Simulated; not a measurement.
**Run report: Hf2N2O, single-point calculation**

- system: Hf2N2O (20 atoms in the cell)
- method: DFT r2SCAN, scalar-relativistic, plane waves, PAW, no spin polarisation

The structure derives from a Materials Project entry. It belongs to a series of runs on one base structure; here: the relaxed cell repeated 2 times.

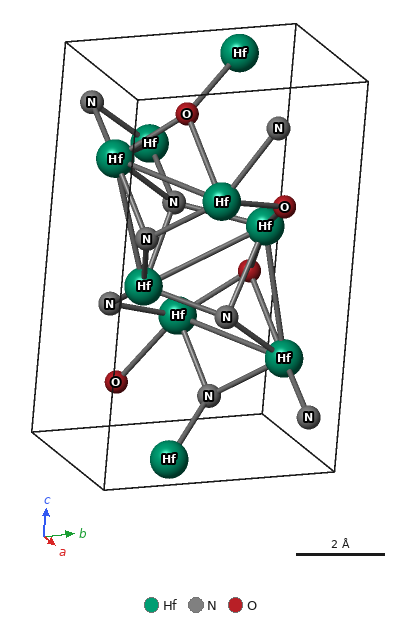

*The structure (ball-and-stick view of the reduced cell, seen slightly off an axis). An atom can appear more than once, as a periodic image.*

## The input
```yaml
crystal:
  lattice:
    - [-4.6743249881, 2.7534442113, -0.0047870938]
    - [-4.6743249881, -2.7534442113, -0.0047870938]
    - [2.9378152492, 0.0, 9.7579925322]
  atoms:
    - { symbol: Hf, position: [0.5428776301, 0.0799114978, 0.2138031501] }
    - { symbol: Hf, position: [0.0428776301, 0.5799114978, 0.7138031501] }
    - { symbol: Hf, position: [0.1860283582, 0.6640853986, 0.0353425272] }
    - { symbol: Hf, position: [0.6860283582, 0.1640853986, 0.5353425272] }
    - { symbol: Hf, position: [0.3299114978, 0.7928776301, 0.4638031501] }
    - { symbol: Hf, position: [0.8299114978, 0.2928776301, 0.9638031501] }
    - { symbol: Hf, position: [0.9140853986, 0.4360283582, 0.2853425272] }
    - { symbol: Hf, position: [0.4140853986, 0.9360283582, 0.7853425272] }
    - { symbol: "N", position: [0.3259457666, 0.4201159491, 0.3677927088] }
    - { symbol: "N", position: [0.8259457666, 0.9201159491, 0.8677927088] }
    - { symbol: "N", position: [0.1701159491, 0.0759457666, 0.1177927088] }
    - { symbol: "N", position: [0.6701159491, 0.5759457666, 0.6177927088] }
    - { symbol: "N", position: [0.5803988909, 0.3805357729, 0.1263752759] }
    - { symbol: "N", position: [0.0803988909, 0.8805357729, 0.6263752759] }
    - { symbol: "N", position: [0.6305357729, 0.8303988909, 0.3763752759] }
    - { symbol: "N", position: [0.1305357729, 0.3303988909, 0.8763752759] }
    - { symbol: O, position: [0.8802859853, 0.6898157503, 0.1316858381] }
    - { symbol: O, position: [0.3802859853, 0.1898157503, 0.6316858381] }
    - { symbol: O, position: [0.9398157503, 0.1302859853, 0.3816858381] }
    - { symbol: O, position: [0.4398157503, 0.6302859853, 0.8816858381] }
basis:
  ecutwfc: 500
kpoints:
  mp_grid: { grid: [5, 5, 3] }
hamiltonian:
  xc: r2scan
scf:
  occupations: { method: gaussian, width: 0.05 }
output:
  forces: true
  stress: true
  eigenvalues: true
```

Machine: 2 threads of Arm Neoverse V1, 24 GiB of memory available, shared host.

Run as:
```bash
dft run input.yaml --threads 2 --pin off --max-ram 5120MiB --backend cpu --events-out ev --progress --plain --runs-dir out
```

## The program's output
```
Engine: dft, aarch64-unknown-linux-gnu
Pseudopotentials: kind: paw
Pseudopotential: Hf, paw, valence charge 26, recommended cutoff 500 eV (meta_gga), Hf.paw
Pseudopotential: N, paw, valence charge 5, recommended cutoff 500 eV (meta_gga), N.paw
Pseudopotential: O, paw, valence charge 6, recommended cutoff 500 eV (meta_gga), O.paw
Functional definition: r2SCAN
  parameter k0 = 0.174
  parameter k1 = 0.065
  parameter a1 = 4.9479
  exchange = r2scan_x(k0 = k0, k1 = k1, a1 = a1)
  correlation = r2scan_c
Crystal: 20 atoms, lattice volume = 251.103 Å³
Basis set: ecut = 500 eV, 6359 PW (Γ), exchange–correlation on 160×160×300 points (64 copies of the dense FFT grid, shifted against one another)
Bands: 164, of which v1, the nominal top of the filled ones, is band 136 counted from 1 (135 counted from 0)
Symmetry: 4 space group operations
Space group: Cc (ITA 9), of the structure as read, at distance tolerance 6.3e-5 Å
k-points: 24 of 75 (time reversal used)
Non-local potential: Hf, projectors of the file, l = 0: 3, l = 1: 2, l = 2: 2, l = 3: 3
Non-local potential: N, projectors of the file, l = 0: 2, l = 1: 2, l = 2: 1
Non-local potential: O, projectors of the file, l = 0: 2, l = 1: 2, l = 2: 1
PAW form: soft (Blöchl's): semilocal exchange-correlation on the pseudo side does not see the compensation charge
PAW frozen core: Hf, regenerated for the run's functional (the file was generated under x = pbe(κ = 0.804, μ = 0.2195149727645171), c = pbe(β = 0.06672455060314922))
PAW frozen core: N, regenerated for the run's functional (the file was generated under x = pbe(κ = 0.804, μ = 0.2195149727645171), c = pbe(β = 0.06672455060314922))
PAW frozen core: O, regenerated for the run's functional (the file was generated under x = pbe(κ = 0.804, μ = 0.2195149727645171), c = pbe(β = 0.06672455060314922))
PAW one-centre angular grid: Hf, 974 points (default); XC on 160 Gauss nodes
PAW one-centre angular grid: N, 302 points (default); XC on 160 Gauss nodes
PAW one-centre angular grid: O, 302 points (default); XC on 160 Gauss nodes
Initial density: superposition of atomic densities (neutral atoms: chi_scale 0, normalization atom), corrected by the library's trained network
Initial wavefunctions: pseudopotential atomic-orbital guess
Functional: x = r2scan, c = r2scan; τ floored in thin density (d = 2e-4 eV/Å³)
SCF iter   1: F=—  HF=-131254.642768 eV  |F-HF|=—  |Δ(HF+E_count)|=         —  Δρ=1.21e-2  dr2=3.43e-1  dr2_τ=1.57e0  ethr=1.77e-3  ⟨swp⟩=5.0  Hψ=12035  notcnv=0  defer=155
preconditioner: auto → Resta (q_TF=auto, 2.765 Å⁻¹)  ε∞=5.1  [insulator: Δε(μ)=3.006 eV  Ē_g=18.495 eV  σ=0.050 eV  W_gap=1.00  n_scr=98 (ndim 8)  ℏωp=37.5 eV  f_vac=0.032  D(μ)=0.00/eV (n_scr^D=0)  ε∞_Penn≈5.1]
SCF iter   2: F=—  HF=-131254.872197 eV  |F-HF|=—  |Δ(HF+E_count)|=   2.29e-1  Δρ=6.16e-3  dr2=7.83e-2  dr2_τ=1.04e-2  ethr=1.26e-4  ⟨swp⟩=2.0  Hψ=7908  notcnv=0  defer=564
SCF iter   3: F=—  HF=-131254.867307 eV  |F-HF|=—  |Δ(HF+E_count)|=   4.89e-3  Δρ=3.83e-3  dr2=1.84e-2  dr2_τ=2.94e-3  ethr=2.88e-5  ⟨swp⟩=2.0  Hψ=5580  notcnv=0  defer=420
automatic band count: iteration 3 solves 158 bands in place of 164: the levels show a gap, and the empty bands left out lie too high to hold charge; the band table lists the bands solved (type scf.n_extra_bands for more)
SCF iter   4: F=—  HF=-131254.868048 eV  |F-HF|=—  |Δ(HF+E_count)|=   7.41e-4  Δρ=1.10e-3  dr2=2.37e-3  dr2_τ=4.38e-4  ethr=6.78e-6  ⟨swp⟩=2.0  Hψ=4716  notcnv=0  defer=420
SCF iter   5: F=—  HF=-131254.868245 eV  |F-HF|=—  |Δ(HF+E_count)|=   1.98e-4  Δρ=2.23e-4  dr2=6.72e-5  dr2_τ=8.50e-6  ethr=8.70e-7  ⟨swp⟩=2.0  Hψ=5868  notcnv=0  defer=420
SCF iter   6: F=—  HF=-131254.868587 eV  |F-HF|=—  |Δ(HF+E_count)|=   3.42e-4  Δρ=4.78e-5  dr2=5.25e-6  dr2_τ=8.21e-7  ethr=2.47e-8  ⟨swp⟩=2.0  Hψ=6540  notcnv=0  defer=420
SCF iter   7: F=—  HF=-131254.868587 eV  |F-HF|=—  |Δ(HF+E_count)|=   3.82e-7  Δρ=2.20e-5  dr2=1.12e-6  dr2_τ=2.07e-7  ethr=1.93e-9  ⟨swp⟩=2.0  Hψ=6636  notcnv=0  defer=420
SCF iter   8: F=—  HF=-131254.868586 eV  |F-HF|=—  |Δ(HF+E_count)|=   4.92e-7  Δρ=8.51e-6  dr2=1.97e-7  dr2_τ=1.49e-8  ethr=4.13e-10  ⟨swp⟩=2.0  Hψ=6585  notcnv=0  defer=420
SCF iter   9: F=-131254.868586 eV  HF=-131254.868586 eV  |F-HF|=1.79e-8  |Δ(HF+E_count)|=   4.42e-8  Δρ=3.85e-6  dr2=4.13e-8  dr2_τ=5.62e-9  ethr=3.68e-11  ⟨swp⟩=9.1  Hψ=16719  notcnv=0
SCF 1 converged in 9 iterations: F = -131254.868586 eV  dr2 = 4.13e-8
  greatest PAW one-centre occupation: 0.998 electrons in one spin orbital (limit 2), on the Hf atom at site 3 (counted from 0), in its partial waves of l = 3
```

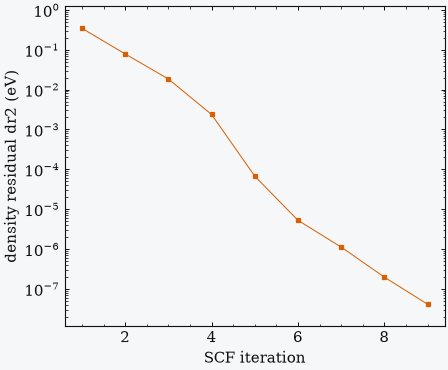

*Convergence of the self-consistent field: density residual dr2 against the SCF iteration.*

The residual falls at every step.

```
SCF converged after 9 iterations
Free energy (F): -131254.868586 eV
Harris-Foulkes:  -131254.868586 eV  (|F-HF|=1.79e-8)
Internal energy: -131254.868586 eV  (E = F + TS)
E sigma→0 (E₀):  -131254.868586 eV
Fermi energy:    16.974160 eV
--- Per-component energies (eV) ---
  E_band       = -10.842481
  E_kinetic    = 5137.640556
  E_local      = -46235.680554  (includes V_loc(G=0)·N_el)
  E_nonlocal   = -9427.793217
  E_hartree    = 21360.461532
  E_xc         = -3045.531537
  E_vxc        = -3453.858030  (∫ρ·V_xc dr)
  E_paw        = -57288.303387  (= ΣΔE_a)
  E_vpaw       = 11067.456378  (= ΣTr[D̂ρ^β])
  E_aug_tail   = 0.004262  (compensation charges beyond the density's cutoff)
  E_vtau       = 180.455241  (kinetic-family band-sum trace: ∫τ·v_τ [+ j·A + Jᵃ·Aᵃ] dr)
  E_ewald      = -41757.874135
  E_core_change = 2.207894  (= ΣΔE_core)
  E_smearing   = -0.000000  (= −TS)
  E_closure    = -0.000000  (closes the sum)
  Σ components = -131254.868586   (vs F -131254.868586, Δ=0.00e0)
--- Forces (eV/Å), atoms counted from 1 ---
  atom   1  Hf    -0.00027086    -0.00004124     0.00028207
  atom   2  Hf    -0.00027086    -0.00004124     0.00028207
  atom   3  Hf     0.00020525     0.00031106    -0.00017235
  atom   4  Hf     0.00020525     0.00031106    -0.00017235
  atom   5  Hf    -0.00027086     0.00004124     0.00028207
  atom   6  Hf    -0.00027086     0.00004124     0.00028207
  atom   7  Hf     0.00020525    -0.00031106    -0.00017235
  atom   8  Hf     0.00020525    -0.00031106    -0.00017235
  atom   9  N     -0.00017475    -0.00017446    -0.00052032
  atom  10  N     -0.00017475    -0.00017446    -0.00052032
  atom  11  N     -0.00017475     0.00017446    -0.00052032
  atom  12  N     -0.00017475     0.00017446    -0.00052032
  atom  13  N      0.00020107    -0.00001120     0.00043761
  atom  14  N      0.00020107    -0.00001120     0.00043761
  atom  15  N      0.00020107     0.00001120     0.00043761
  atom  16  N      0.00020107     0.00001120     0.00043761
  atom  17  O      0.00002657    -0.00003254    -0.00002578
  atom  18  O      0.00002657    -0.00003254    -0.00002578
  atom  19  O      0.00002657     0.00003254    -0.00002578
  atom  20  O      0.00002657     0.00003254    -0.00002578
  max |Σ_I F_I| component: 5.09e-5 eV/Å
--- Stress (GPa, compression-positive) ---
        0.001326      -0.000000       0.000100
       -0.000000       0.001005       0.000000
        0.000093       0.000000       0.000453
  P = ⅓ Tr σ = 0.0009 GPa (0.009 kbar)
--- Band table (eV; the first three rows and the last of 24) ---
  k-point 0: bands = ["-47.0146", "-47.0108", "-47.0108", "-47.0080", "-46.8242", "-46.8242", "-46.8240", "-46.8234", "-15.3853", "-15.2993", "-15.2993", "-15.2381", "-15.2353", "-15.2142", "-15.2142", "-15.2060", "-15.1433", "-15.1393", "-15.1393", "-15.1200", "-14.9549", "-14.9173", "-14.9173", "-14.9101", "-14.8387", "-14.8387", "-14.8294", "-14.8265", "-14.7967", "-14.7967", "-14.7770", "-14.7733", "-3.6643", "-3.2187", "-3.2187", "-2.8080", "1.2117", "1.9436", "1.9436", "2.3295", "2.5646", "2.5646", "2.7520", "2.8366", "4.5821", "4.6003", "4.6003", "4.6028", "4.6053", "4.6116", "4.6116", "4.6171", "4.6171", "4.6179", "4.6208", "4.6241", "4.6252", "4.6252", "4.6277", "4.6355", "4.6379", "4.6405", "4.6405", "4.6487", "4.6603", "4.6618", "4.6759", "4.6759", "4.6986", "4.6986", "4.7246", "4.7257", "4.7891", "4.7900", "4.7942", "4.7942", "4.7996", "4.7996", "4.8016", "4.8050", "4.8061", "4.8069", "4.8069", "4.8137", "4.8144", "4.8163", "4.8185", "4.8185", "4.8219", "4.8219", "4.8219", "4.8224", "4.8481", "4.8721", "4.8721", "4.8955", "4.9012", "4.9012", "4.9076", "4.9613", "9.9766", "10.5830", "10.7440", "10.8021", "10.8021", "11.1489", "11.1489", "11.2966", "11.4673", "11.6053", "11.6053", "11.8661", "11.8661", "11.9592", "12.3477", "12.4658", "12.8043", "12.8043", "12.9216", "12.9216", "12.9476", "12.9723", "13.0915", "13.3623", "13.5231", "13.8902", "13.8902", "14.3973", "14.4617", "14.5611", "14.5611", "14.8502", "14.9733", "15.2007", "15.2968", "15.2968", "18.9222", "19.5996", "19.6138", "19.9931", "19.9931", "20.4432", "20.4432", "20.4815", "20.5705", "20.6483", "20.6483", "20.9111", "20.9814", "20.9814", "21.1383", "21.2486", "21.2486", "21.2647", "21.3499", "21.4395", "21.7725", "21.7725"]
  k-point 1: bands = ["-47.0140", "-47.0126", "-47.0093", "-47.0084", "-46.8242", "-46.8241", "-46.8239", "-46.8236", "-15.3735", "-15.3414", "-15.2603", "-15.2397", "-15.2300", "-15.2204", "-15.2126", "-15.2114", "-15.1660", "-15.1534", "-15.1154", "-15.1128", "-14.9447", "-14.9276", "-14.8978", "-14.8945", "-14.8678", "-14.8491", "-14.8280", "-14.8263", "-14.7930", "-14.7865", "-14.7790", "-14.7788", "-3.6024", "-3.4369", "-3.0092", "-2.8611", "1.3064", "1.5707", "2.2852", "2.3409", "2.5369", "2.6525", "2.7246", "2.7303", "4.5843", "4.5909", "4.6034", "4.6045", "4.6063", "4.6089", "4.6139", "4.6168", "4.6192", "4.6211", "4.6213", "4.6231", "4.6254", "4.6261", "4.6279", "4.6359", "4.6370", "4.6389", "4.6420", "4.6451", "4.6621", "4.6654", "4.6680", "4.6730", "4.7046", "4.7095", "4.7186", "4.7211", "4.7899", "4.7911", "4.7921", "4.7932", "4.8013", "4.8013", "4.8020", "4.8045", "4.8045", "4.8048", "4.8093", "4.8119", "4.8147", "4.8161", "4.8165", "4.8176", "4.8229", "4.8230", "4.8230", "4.8230", "4.8522", "4.8621", "4.8823", "4.8923", "4.9007", "4.9053", "4.9143", "4.9424", "10.1412", "10.4878", "10.6089", "10.7949", "10.8002", "10.9165", "11.3360", "11.3492", "11.4560", "11.4744", "11.8166", "11.8203", "11.9061", "12.1648", "12.2504", "12.4315", "12.5029", "12.7092", "12.8948", "12.9763", "13.0143", "13.0737", "13.4555", "13.5289", "13.6026", "13.7180", "14.0006", "14.2697", "14.3641", "14.4004", "14.5208", "14.5373", "15.0661", "15.1111", "15.3943", "15.4702", "19.1613", "19.6747", "19.7117", "19.7338", "19.8168", "20.2130", "20.4904", "20.5037", "20.5480", "20.5688", "20.6907", "20.7074", "20.7448", "21.0156", "21.0304", "21.1778", "21.5141", "21.5999", "21.6125", "21.7655", "21.9372", "21.9795"]
  k-point 2: bands = ["-47.0136", "-47.0107", "-47.0103", "-47.0083", "-46.8247", "-46.8245", "-46.8244", "-46.8237", "-15.4043", "-15.3540", "-15.2917", "-15.2418", "-15.2210", "-15.2203", "-15.1912", "-15.1804", "-15.1507", "-15.1360", "-15.1231", "-15.0930", "-14.9392", "-14.9254", "-14.9057", "-14.8961", "-14.8757", "-14.8564", "-14.8548", "-14.8311", "-14.7936", "-14.7900", "-14.7715", "-14.7682", "-3.6032", "-3.2823", "-3.1386", "-2.8361", "1.3390", "1.8799", "2.0488", "2.3407", "2.4540", "2.6000", "2.6472", "2.8033", "4.5839", "4.5963", "4.6006", "4.6028", "4.6084", "4.6099", "4.6126", "4.6154", "4.6166", "4.6212", "4.6240", "4.6242", "4.6256", "4.6262", "4.6265", "4.6348", "4.6383", "4.6398", "4.6413", "4.6486", "4.6539", "4.6664", "4.6736", "4.6747", "4.6997", "4.7078", "4.7081", "4.7300", "4.7870", "4.7913", "4.7918", "4.7922", "4.7992", "4.8013", "4.8024", "4.8037", "4.8056", "4.8064", "4.8074", "4.8112", "4.8151", "4.8162", "4.8190", "4.8192", "4.8209", "4.8215", "4.8236", "4.8236", "4.8460", "4.8599", "4.8739", "4.8882", "4.9075", "4.9090", "4.9176", "4.9487", "10.0016", "10.5630", "10.5802", "10.7345", "10.7414", "10.8627", "11.1159", "11.3033", "11.4654", "11.4886", "11.7807", "11.8411", "11.9962", "12.1791", "12.3012", "12.5326", "12.6132", "12.6821", "12.7622", "12.9845", "13.0916", "13.1886", "13.3009", "13.5724", "13.6976", "13.8710", "13.9222", "14.0874", "14.2821", "14.4914", "14.7079", "14.7188", "14.9502", "15.2054", "15.3295", "15.3708", "18.8573", "19.2399", "19.5468", "19.6892", "19.8350", "19.9823", "20.3043", "20.3605", "20.5800", "20.6812", "20.8603", "20.8851", "21.0407", "21.0818", "21.2744", "21.3174", "21.4319", "21.5267", "21.6227", "21.6948", "21.8765", "21.9192"]
  k-point 23: bands = ["-47.0104", "-47.0103", "-47.0099", "-47.0097", "-46.8253", "-46.8252", "-46.8248", "-46.8247", "-15.3890", "-15.3666", "-15.2974", "-15.2842", "-15.2724", "-15.2518", "-15.1830", "-15.1678", "-15.1466", "-15.1411", "-15.0670", "-15.0459", "-14.9426", "-14.9333", "-14.9095", "-14.8858", "-14.8780", "-14.8753", "-14.8334", "-14.8224", "-14.8004", "-14.7837", "-14.7768", "-14.7710", "-3.4065", "-3.3200", "-3.0797", "-2.9890", "1.8903", "1.9283", "2.1117", "2.1694", "2.3559", "2.4147", "2.5955", "2.6578", "4.5846", "4.5877", "4.5984", "4.6010", "4.6087", "4.6106", "4.6106", "4.6136", "4.6198", "4.6210", "4.6249", "4.6261", "4.6266", "4.6285", "4.6315", "4.6344", "4.6403", "4.6404", "4.6424", "4.6450", "4.6589", "4.6642", "4.6778", "4.6785", "4.7014", "4.7023", "4.7185", "4.7257", "4.7849", "4.7881", "4.7911", "4.7913", "4.7988", "4.8006", "4.8032", "4.8040", "4.8045", "4.8047", "4.8062", "4.8071", "4.8125", "4.8142", "4.8154", "4.8161", "4.8204", "4.8238", "4.8265", "4.8287", "4.8470", "4.8545", "4.8585", "4.8608", "4.9141", "4.9153", "4.9371", "4.9470", "10.1143", "10.2737", "10.4548", "10.5041", "10.7737", "10.8880", "11.1779", "11.2817", "11.4521", "11.5130", "11.8147", "11.8584", "11.9151", "12.0652", "12.3274", "12.3835", "12.6300", "12.7330", "12.8660", "12.9502", "13.1534", "13.1614", "13.3402", "13.4791", "13.6757", "13.6818", "14.1154", "14.1243", "14.4074", "14.4687", "14.6911", "14.7028", "15.0669", "15.1317", "15.4596", "15.4841", "18.5440", "18.5819", "18.8113", "18.9178", "19.7366", "19.7895", "20.3556", "20.4803", "20.5913", "20.6117", "20.9099", "20.9553", "21.0973", "21.2600", "21.4270", "21.4689", "21.7936", "21.8192", "21.9238", "21.9566", "22.3644", "22.4262"]
```

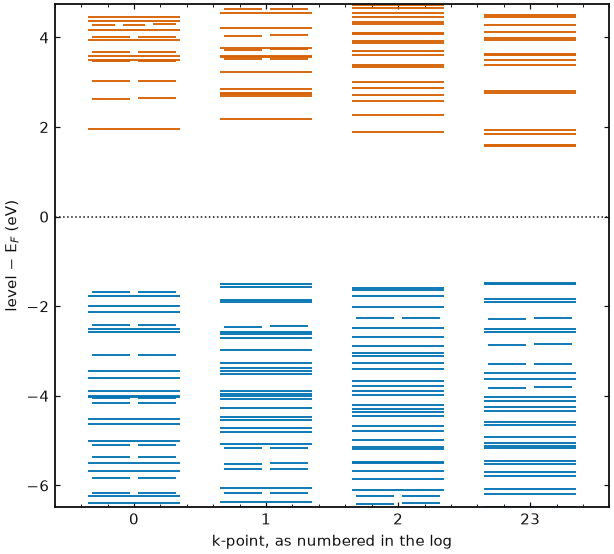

*Kohn–Sham levels near the Fermi level (dotted) at the few k-points that the log prints; levels within 0.02 eV of each other stand side by side.*

Among these points the highest filled and lowest empty levels are 3.06 eV apart; the gap on the full mesh, 2.90 eV, has an edge at a point that isn't printed.

## Summary

- outcome: converged
- space group (tolerance 0.01 Å): Cc (9)
- electrons treated: 272
- free energy: −131254.8686 eV
- Fermi energy: 16.974 eV
- gap on the k-point mesh: 2.90 eV
- pressure: 0.00 GPa
- largest force (length of the vector): 0.001 eV/Å
- wall time: 2.2 min (CPU time 4.3 min)
- peak memory: 1.7 GiB

## Notes

Spin–orbit coupling is left out, which matters for Hf.
